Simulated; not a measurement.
**Run report: FePO₄, geometry relaxation (part 1 of 3)**

The run: geometry relaxation of FePO₄ (18 atoms in the cell). Method and program: DFT PBE+U, scalar-relativistic, plane waves, PAW, Ueff = 4 eV on Fe d, spin-polarised.

The structure derives from an entry of the Crystallography Open Database. Figures and captions count atoms from 1; the log counts them from 0 in places.

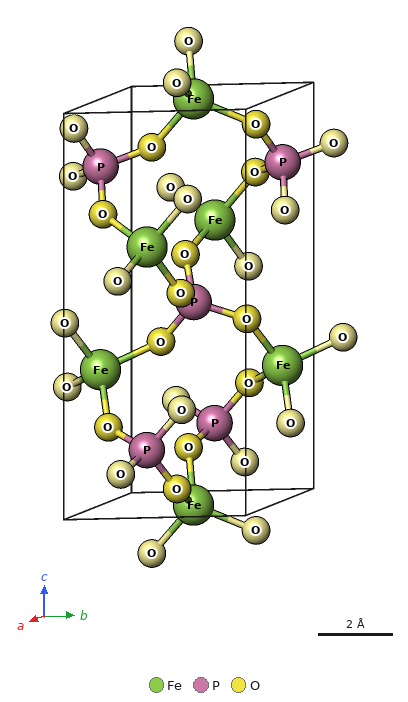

*The starting structure (ball-and-stick view of the cell of the calculation, seen slightly off an axis; neighbours outside the cell are drawn fainter).*

**The input**
```yaml
crystal:
  lattice:
    - [5.027, 0.0, 0.0]
    - [-2.5135, 4.3535097048, 0.0]
    - [0.0, 0.0, 11.234]
  atoms:
    - { symbol: Fe, position: [0.4578, 0.0, 0.3333333333], spin: 4.13 }
    - { symbol: Fe, position: [0.0, 0.4578, 0.6666666667], spin: 4.13 }
    - { symbol: Fe, position: [0.5422, 0.5422, 0.0], spin: 4.13 }
    - { symbol: P, position: [0.4562, 0.0, 0.8333333333] }
    - { symbol: P, position: [0.0, 0.4562, 0.1666666667] }
    - { symbol: P, position: [0.5438, 0.5438, 0.5] }
    - { symbol: O, position: [0.414, 0.316, 0.3965] }
    - { symbol: O, position: [0.684, 0.098, 0.7298333333] }
    - { symbol: O, position: [0.902, 0.586, 0.0631666667] }
    - { symbol: O, position: [0.316, 0.414, 0.6035] }
    - { symbol: O, position: [0.098, 0.684, 0.2701666667] }
    - { symbol: O, position: [0.586, 0.902, 0.9368333333] }
    - { symbol: O, position: [0.412, 0.265, 0.8751] }
    - { symbol: O, position: [0.735, 0.147, 0.2084333333] }
    - { symbol: O, position: [0.853, 0.588, 0.5417666667] }
    - { symbol: O, position: [0.265, 0.412, 0.1249] }
    - { symbol: O, position: [0.147, 0.735, 0.7915666667] }
    - { symbol: O, position: [0.588, 0.853, 0.4582333333] }
basis:
  ecutwfc: 420
  ecutrho_ratio: 4
kpoints:
  mp_grid: { grid: [4, 4, 2] }
hamiltonian:
  xc: pbe
  hubbard: { sites: [{ species: Fe, l: d, u_eff: 4.0 }] }
  pseudopotentials: { kind: paw, frozen_core: stored }
scf:
  occupations: { method: gaussian, width: 0.05 }
  lower_state_search: "off"
output:
  forces: true
  stress: true
  eigenvalues: true
  populations: true
magnetization:
  spin_polarized: true
relax:
  f_tol: 0.04
  max_steps: 40
  cell: { stress_tol: 0.4, fix: [volume] }
checkpoint:
  read: start.run
  write: ck
  compress: false
  write_wavefunctions: false
  write_every: 100000
```

Run as:
```bash
dft run input.yaml --threads 8 --pin off --max-ram 22528MiB --backend cpu --events-out ev --progress --plain --runs-dir out
```

**What the program printed**
```
Warning: checkpoint.read: spin seed differs: saved 0cc854f395ad…, current 4e83c376d9b2…; the loaded state replaces the seed-built initial guess (but the starting_ns of a DFT+U solve that opens without the state's occupation matrices), so the run may converge into the producing seed's basin, or, where the symmetry group that follows from this deck's starting moments and starting_ns does not hold the saved magnetisation, lose that magnetisation at its first build. Where atoms have moved since the state was saved, this difference can also decide whether moments are moved with them. A self-consistent run of this deck without the state starts from its starting moments and, under a DFT+U term, its starting_ns
Fe: projections on atomic orbitals take those of the free atom [Ne] 3s2 3p6 3d6 4s2, of charge +0.00 (hamiltonian.pseudopotentials.projection_atoms); the dataset's partial waves leave at most 1.1e-6 of an orbital's norm unspanned inside its sphere
P: projections on atomic orbitals take those of the free atom [Ne] 3s2 3p3, of charge +0.00 (hamiltonian.pseudopotentials.projection_atoms); the dataset's partial waves leave at most 1.0e-7 of an orbital's norm unspanned inside its sphere
O: projections on atomic orbitals take those of the free atom [He] 2s2 2p4, of charge +0.00 (hamiltonian.pseudopotentials.projection_atoms); the dataset's partial waves leave at most 1.9e-8 of an orbital's norm unspanned inside its sphere
Engine: dft, x86_64-unknown-linux-gnu
Pseudopotentials: kind: paw
Pseudopotential: Fe, paw, valence charge 16, recommended cutoff 420 eV (normal), Fe.paw
Pseudopotential: P, paw, valence charge 5, recommended cutoff 420 eV (normal), P.paw
Pseudopotential: O, paw, valence charge 6, recommended cutoff 420 eV (normal), O.paw
Functional definition: PBE
  parameter kappa = 0.804
  parameter beta = 0.06672455060314922
  exchange = pbe_x(kappa = kappa, mu = beta*pi^2/3)
  correlation = pbe_c(beta = beta)
Crystal: 18 atoms, lattice volume = 245.857 Å³
Basis set: ecut = 420 eV, 4891 PW (Γ), exchange–correlation on 72×72×160 points (8 copies of the dense FFT grid, shifted against one another)
Bands: 92, of which v1, the nominal top of the filled ones, is band 68 counted from 1 (67 counted from 0)
Symmetry: 6 space group operations
Space group: P3121 (ITA 152), of the structure as read, at distance tolerance 6.3e-5 Å
Magnetic group: BNS 152.33 (UNI 1263), of the structure as read, at distance tolerance 6.3e-5 Å
k-points: 8 of 32 (time reversal used)
Non-local potential: Fe, projectors of the file, l = 0: 3, l = 1: 2, l = 2: 3, l = 3: 1
Non-local potential: P, projectors of the file, l = 0: 2, l = 1: 2, l = 2: 2
Non-local potential: O, projectors of the file, l = 0: 2, l = 1: 2, l = 2: 1
PAW form: soft (Blöchl's): semilocal exchange-correlation on the pseudo side does not see the compensation charge
PAW one-centre angular grid: Fe, 590 points (default); XC on 64 Gauss nodes
PAW one-centre angular grid: P, 110 points (default); XC on 64 Gauss nodes
PAW one-centre angular grid: O, 110 points (default); XC on 64 Gauss nodes
Initial density: read from a saved state, or passed on in memory by an earlier SCF of this step, an earlier step, the calling program or the single point that the run made first
Starting moments: Σ|m| = 12.39 μB on 3 of 18 sites; this step starts from the density that it was given
Initial wavefunctions: pseudopotential atomic-orbital guess
Functional: x = pbe(κ = 0.804, μ = 0.2195149727645171), c = pbe(β = 0.06672455060314922)
iter 1 solved again at ethr=5.55e-8 eV; its pass at ethr=3.10e-3 eV (dr2=7.49e-5 eV) is discarded
SCF iter   1: F=—  HF=-22515.930685 eV  |F-HF|=—  |Δ(HF+E_count)|=         —  Δρ=4.90e-6 (↑4.90e-6 ↓4.01e-6)  dr2=3.90e-8  dr2_m=7.50e-9  M=15.000 μB ∫|m|=15.023 μB  β_m=0.30  ethr=5.55e-8  ⟨swp⟩=4.8  Hψ=11926  notcnv=0
preconditioner: auto → Resta (q_TF=auto, 2.469 Å⁻¹)  ε∞=3.9  [insulator: Δε(μ)=2.387 eV  Ē_g=14.677 eV  σ=0.050 eV  W_gap=1.00  n_scr=50 (ndim 8)  ℏωp=25.0 eV  f_vac=0.198  D(μ)=0.00/eV (n_scr^D=0)  ε∞_Penn≈3.9]
spin=Collinear: Resta preconditioning applied to the charge; magnetization (m = ρ↑ − ρ↓) channel mixes plain (no charge-response kernel on spin).
SCF iter   2: F=-22515.930685 eV  HF=-22515.930685 eV  |F-HF|=1.04e-7  |Δ(HF+E_count)|=   4.04e-7  Δρ=3.42e-6 (↑3.42e-6 ↓2.82e-6)  dr2=1.59e-8  dr2_m=4.32e-9  M=15.000 μB ∫|m|=15.023 μB  ethr=2.89e-11  ⟨swp⟩=10.4  Hψ=6616  notcnv=0
SCF 1 converged in 2 iterations: F = -22515.930685 eV  dr2 = 1.59e-8
  greatest PAW one-centre occupation: 1.002 electrons in one spin orbital (limit 2), on the Fe atom at site 2 (counted from 0), in its partial waves of l = 1
relax step   1: F+E_penalty+E_count = -22515.93068536 eV  Δ(F+E_penalty+E_count) = +0.000e0 eV  max|allowed force component| = 5.159e-1 eV/Å  Δτ_max = 0.0000 Å  P = +8.075 GPa  Ω = 245.857 Å³  fix = [volume]  reactions: volume +8.075 GPa  (2 SCF iters, dr2 threshold 1.00e-7 eV, accepted)
Initial density: handed on by an earlier stage of this run
Initial wavefunctions: those handed on with the density
iter 1 solved again at ethr=9.31e-6 eV; its pass at ethr=3.10e-3 eV (dr2=1.26e-2 eV) is discarded
SCF iter   1: F=—  HF=-22516.028009 eV  |F-HF|=—  |Δ(HF+E_count)|=         —  Δρ=1.97e-3 (↑1.97e-3 ↓1.66e-3)  dr2=1.37e-2  dr2_m=1.33e-3  M=15.000 μB ∫|m|=15.023 μB  β_m=0.30  ethr=9.31e-6  ⟨swp⟩=3.6  Hψ=6810  notcnv=0
preconditioner: auto → Resta (q_TF=auto, 2.469 Å⁻¹)  ε∞=3.9  [insulator: Δε(μ)=2.358 eV  Ē_g=14.597 eV  σ=0.050 eV  W_gap=1.00  n_scr=50 (ndim 8)  ℏωp=25.0 eV  f_vac=0.193  D(μ)=0.00/eV (n_scr^D=0)  ε∞_Penn≈3.9]
spin=Collinear: Resta preconditioning applied to the charge; magnetization (m = ρ↑ − ρ↓) channel mixes plain (no charge-response kernel on spin).
SCF iter   2: F=—  HF=-22516.026312 eV  |F-HF|=—  |Δ(HF+E_count)|=   1.70e-3  Δρ=1.34e-3 (↑1.34e-3 ↓1.13e-3)  dr2=6.27e-3  dr2_m=7.32e-4  M=15.000 μB ∫|m|=15.023 μB  β_m=0.57  ethr=9.31e-6  ⟨swp⟩=1.1  Hψ=1505  notcnv=0
SCF iter   3: F=—  HF=-22516.025580 eV  |F-HF|=—  |Δ(HF+E_count)|=   7.32e-4  Δρ=5.78e-4 (↑3.49e-4 ↓5.78e-4)  dr2=1.22e-3  dr2_m=9.00e-5  M=15.000 μB ∫|m|=15.023 μB  β_m=0.52  ethr=4.65e-6  ⟨swp⟩=2.3  Hψ=2240  notcnv=0
SCF iter   4: F=—  HF=-22516.025254 eV  |F-HF|=—  |Δ(HF+E_count)|=   3.27e-4  Δρ=1.39e-4 (↑1.02e-4 ↓1.39e-4)  dr2=1.17e-4  dr2_m=3.30e-6  M=15.000 μB ∫|m|=15.023 μB  β_m=0.54  ethr=9.01e-7  ⟨swp⟩=2.4  Hψ=2470  notcnv=0
SCF iter   5: F=—  HF=-22516.025259 eV  |F-HF|=—  |Δ(HF+E_count)|=   5.79e-6  Δρ=6.88e-5 (↑4.28e-5 ↓6.88e-5)  dr2=1.81e-5  dr2_m=2.24e-6  M=15.000 μB ∫|m|=15.023 μB  β_m=0.76  ethr=8.63e-8  ⟨swp⟩=2.0  Hψ=1953  notcnv=0
SCF iter   6: F=—  HF=-22516.025270 eV  |F-HF|=—  |Δ(HF+E_count)|=   1.08e-5  Δρ=2.82e-5 (↑1.79e-5 ↓2.82e-5)  dr2=3.89e-6  dr2_m=2.34e-7  M=15.000 μB ∫|m|=15.023 μB  β_m=0.76  ethr=1.34e-8  ⟨swp⟩=2.6  Hψ=2344  notcnv=0
iter 7 did not close the SCF: its close was put off until two iterations running show no level that it waits for move by more than its bar (scf_convergence_deferred on its scf_iter line)
SCF iter   7: F=-22516.025271 eV  HF=-22516.025271 eV  |F-HF|=1.41e-7  |Δ(HF+E_count)|=   1.04e-6  Δρ=1.03e-5 (↑8.04e-6 ↓1.03e-5)  dr2=7.02e-7  dr2_m=8.97e-9  M=15.000 μB ∫|m|=15.023 μB  β_m=0.69  ethr=1.33e-9  ⟨swp⟩=9.6  Hψ=6763  notcnv=0
iter 8 did not close the SCF: its close was put off until two iterations running show no level that it waits for move by more than its bar (scf_convergence_deferred on its scf_iter line)
SCF iter   8: F=-22516.025271 eV  HF=-22516.025271 eV  |F-HF|=6.16e-8  |Δ(HF+E_count)|=   1.62e-7  Δρ=3.77e-6 (↑1.81e-6 ↓3.77e-6)  dr2=7.07e-8  dr2_m=4.78e-9  M=15.000 μB ∫|m|=15.023 μB  β_m=0.84  ethr=5.20e-10  ⟨swp⟩=2.1  Hψ=4333  notcnv=0
SCF iter   9: F=-22516.025271 eV  HF=-22516.025271 eV  |F-HF|=3.28e-9  |Δ(HF+E_count)|=   9.25e-8  Δρ=4.05e-7 (↑3.03e-7 ↓4.05e-7)  dr2=1.48e-9  dr2_m=2.84e-11  M=15.000 μB ∫|m|=15.023 μB  ethr=5.24e-11  ⟨swp⟩=1.2  Hψ=3799  notcnv=0
SCF 2 converged in 9 iterations: F = -22516.025271 eV  dr2 = 1.48e-9
  greatest PAW one-centre occupation: 1.002 electrons in one spin orbital (limit 2), on the Fe atom at site 1 (counted from 0), in its partial waves of l = 1
relax step   2: F+E_penalty+E_count = -22516.02527143 eV  Δ(F+E_penalty+E_count) = -9.459e-2 eV  max|allowed force component| = 3.647e-1 eV/Å  Δτ_max = 0.0218 Å  P = +6.430 GPa  Ω = 245.857 Å³  energy of the carried Pulay correction = +3.455e-15 eV  fix = [volume]  reactions: volume +6.430 GPa  (9 SCF iters, dr2 threshold 1.80e-6 eV, accepted)
iter 1 solved again at ethr=9.75e-5 eV; its pass at ethr=3.10e-3 eV (dr2=1.32e-1 eV) is discarded
SCF iter   1: F=—  HF=-22516.141561 eV  |F-HF|=—  |Δ(HF+E_count)|=         —  Δρ=6.26e-3 (↑6.26e-3 ↓5.39e-3)  dr2=1.34e-1  dr2_m=8.73e-3  M=15.000 μB ∫|m|=15.023 μB  β_m=0.30  ethr=9.75e-5  ⟨swp⟩=3.9  Hψ=6861  notcnv=0
preconditioner: auto → Resta (q_TF=auto, 2.469 Å⁻¹)  ε∞=4.0  [insulator: Δε(μ)=2.282 eV  Ē_g=14.368 eV  σ=0.050 eV  W_gap=1.00  n_scr=50 (ndim 8)  ℏωp=25.0 eV  f_vac=0.180  D(μ)=0.00/eV (n_scr^D=0)  ε∞_Penn≈4.0]
spin=Collinear: Resta preconditioning applied to the charge; magnetization (m = ρ↑ − ρ↓) channel mixes plain (no charge-response kernel on spin).
SCF iter   2: F=—  HF=-22516.127413 eV  |F-HF|=—  |Δ(HF+E_count)|=   1.41e-2  Δρ=4.32e-3 (↑4.32e-3 ↓3.75e-3)  dr2=6.54e-2  dr2_m=4.81e-3  M=15.000 μB ∫|m|=15.023 μB  β_m=0.61  ethr=9.75e-5  ⟨swp⟩=2.0  Hψ=1621  notcnv=0
SCF iter   3: F=—  HF=-22516.120201 eV  |F-HF|=—  |Δ(HF+E_count)|=   7.21e-3  Δρ=1.65e-3 (↑8.66e-4 ↓1.65e-3)  dr2=9.67e-3  dr2_m=7.16e-4  M=15.000 μB ∫|m|=15.023 μB  β_m=0.55  ethr=4.85e-5  ⟨swp⟩=2.2  Hψ=2380  notcnv=0
SCF iter   4: F=—  HF=-22516.119028 eV  |F-HF|=—  |Δ(HF+E_count)|=   1.17e-3  Δρ=4.23e-4 (↑3.46e-4 ↓4.23e-4)  dr2=1.30e-3  dr2_m=2.45e-5  M=15.000 μB ∫|m|=15.023 μB  β_m=0.53  ethr=7.16e-6  ⟨swp⟩=2.4  Hψ=2595  notcnv=0
SCF iter   5: F=—  HF=-22516.118845 eV  |F-HF|=—  |Δ(HF+E_count)|=   1.82e-4  Δρ=2.42e-4 (↑1.46e-4 ↓2.42e-4)  dr2=2.02e-4  dr2_m=2.95e-5  M=15.000 μB ∫|m|=15.023 μB  β_m=0.75  ethr=9.62e-7  ⟨swp⟩=2.4  Hψ=2392  notcnv=0
SCF iter   6: F=—  HF=-22516.118969 eV  |F-HF|=—  |Δ(HF+E_count)|=   1.23e-4  Δρ=9.10e-5 (↑6.57e-5 ↓9.10e-5)  dr2=4.44e-5  dr2_m=2.03e-6  M=15.000 μB ∫|m|=15.023 μB  β_m=0.72  ethr=1.49e-7  ⟨swp⟩=2.6  Hψ=2366  notcnv=0
SCF iter   7: F=—  HF=-22516.118979 eV  |F-HF|=—  |Δ(HF+E_count)|=   1.01e-5  Δρ=2.70e-5 (↑2.04e-5 ↓2.70e-5)  dr2=5.17e-6  dr2_m=7.61e-8  M=15.000 μB ∫|m|=15.023 μB  β_m=0.68  ethr=3.29e-8  ⟨swp⟩=2.1  Hψ=2328  notcnv=0
SCF iter   8: F=-22516.118982 eV  HF=-22516.118982 eV  |F-HF|=6.77e-7  |Δ(HF+E_count)|=   2.82e-6  Δρ=1.41e-5 (↑6.31e-6 ↓1.41e-5)  dr2=9.96e-7  dr2_m=6.95e-8  M=15.000 μB ∫|m|=15.023 μB  ethr=1.33e-9  ⟨swp⟩=7.7  Hψ=5985  notcnv=0
SCF 3 converged in 8 iterations: F = -22516.118982 eV  dr2 = 9.96e-7
relax step   3: F+E_penalty+E_count = -22516.11898233 eV  Δ(F+E_penalty+E_count) = -9.371e-2 eV  max|allowed force component| = 2.484e-1 eV/Å  Δτ_max = 0.0734 Å  P = +1.782 GPa  Ω = 245.857 Å³  energy of the carried Pulay correction = -1.571e-16 eV  fix = [volume]  reactions: volume +1.782 GPa  (8 SCF iters, dr2 threshold 1.80e-6 eV, accepted)
Basis set: ecut = 420 eV, 4855 PW (Γ), exchange–correlation on 72×72×160 points (8 copies of the dense FFT grid, shifted against one another)
iter 1 solved again at ethr=6.37e-7 eV; its pass at ethr=3.10e-3 eV (dr2=8.59e-4 eV) is discarded
SCF iter   1: F=—  HF=-22516.122509 eV  |F-HF|=—  |Δ(HF+E_count)|=         —  Δρ=4.96e-4 (↑4.96e-4 ↓4.56e-4)  dr2=8.16e-4  dr2_m=1.58e-4  M=15.000 μB ∫|m|=15.023 μB  β_m=0.30  ethr=6.37e-7  ⟨swp⟩=3.1  Hψ=6631  notcnv=0
preconditioner: auto → Resta (q_TF=auto, 2.469 Å⁻¹)  ε∞=4.0  [insulator: Δε(μ)=2.274 eV  Ē_g=14.394 eV  σ=0.050 eV  W_gap=1.00  n_scr=50 (ndim 8)  ℏωp=25.0 eV  f_vac=0.178  D(μ)=0.00/eV (n_scr^D=0)  ε∞_Penn≈4.0]
spin=Collinear: Resta preconditioning applied to the charge; magnetization (m = ρ↑ − ρ↓) channel mixes plain (no charge-response kernel on spin).
SCF iter   2: F=—  HF=-22516.122504 eV  |F-HF|=—  |Δ(HF+E_count)|=   5.14e-6  Δρ=3.45e-4 (↑3.45e-4 ↓3.12e-4)  dr2=3.81e-4  dr2_m=8.20e-5  M=15.000 μB ∫|m|=15.023 μB  β_m=0.57  ethr=6.05e-7  ⟨swp⟩=1.1  Hψ=1473  notcnv=0
SCF iter   3: F=—  HF=-22516.122573 eV  |F-HF|=—  |Δ(HF+E_count)|=   6.96e-5  Δρ=1.92e-4 (↑1.09e-4 ↓1.92e-4)  dr2=1.48e-4  dr2_m=1.09e-5  M=15.000 μB ∫|m|=15.023 μB  β_m=0.50  ethr=2.82e-7  ⟨swp⟩=2.0  Hψ=2290  notcnv=0
SCF iter   4: F=—  HF=-22516.122559 eV  |F-HF|=—  |Δ(HF+E_count)|=   1.45e-5  Δρ=4.51e-5 (↑2.35e-5 ↓4.51e-5)  dr2=8.01e-6  dr2_m=5.92e-7  M=15.000 μB ∫|m|=15.023 μB  β_m=0.61  ethr=1.09e-7  ⟨swp⟩=2.3  Hψ=2369  notcnv=0
SCF iter   5: F=—  HF=-22516.122562 eV  |F-HF|=—  |Δ(HF+E_count)|=   2.75e-6  Δρ=1.62e-5 (↑1.62e-5 ↓1.54e-5)  dr2=1.87e-6  dr2_m=5.73e-8  M=15.000 μB ∫|m|=15.023 μB  β_m=0.63  ethr=1.33e-9  ⟨swp⟩=8.8  Hψ=6529  notcnv=0
SCF iter   6: F=-22516.122562 eV  HF=-22516.122562 eV  |F-HF|=1.22e-7  |Δ(HF+E_count)|=   5.90e-7  Δρ=6.15e-6 (↑4.35e-6 ↓6.15e-6)  dr2=1.52e-7  dr2_m=1.83e-8  M=15.000 μB ∫|m|=15.023 μB  ethr=1.33e-9  ⟨swp⟩=5.2  Hψ=5092  notcnv=0
SCF 4 converged in 6 iterations: F = -22516.122562 eV  dr2 = 1.52e-7
relax step   4: F+E_penalty+E_count = -22516.12256230 eV  Δ(F+E_penalty+E_count) = -3.580e-3 eV  max|allowed force component| = 2.166e-1 eV/Å  Δτ_max = 0.0046 Å  P = +1.949 GPa  Ω = 245.857 Å³  energy of the carried Pulay correction = -1.571e-16 eV  fix = [volume]  reactions: volume +1.949 GPa  (6 SCF iters, dr2 threshold 1.80e-6 eV, accepted)
iter 1 solved again at ethr=3.51e-5 eV; its pass at ethr=3.10e-3 eV (dr2=4.74e-2 eV) is discarded
```

Run time: the PBE+U fixed-volume relaxation behind this (18 atoms in its input) needed 75 s of wall time on 8 threads of Intel Xeon at 2.5 GHz (Skylake/Cascade Lake), with a peak memory of 1.3 GiB. The host was shared with other jobs. The program was a development build.
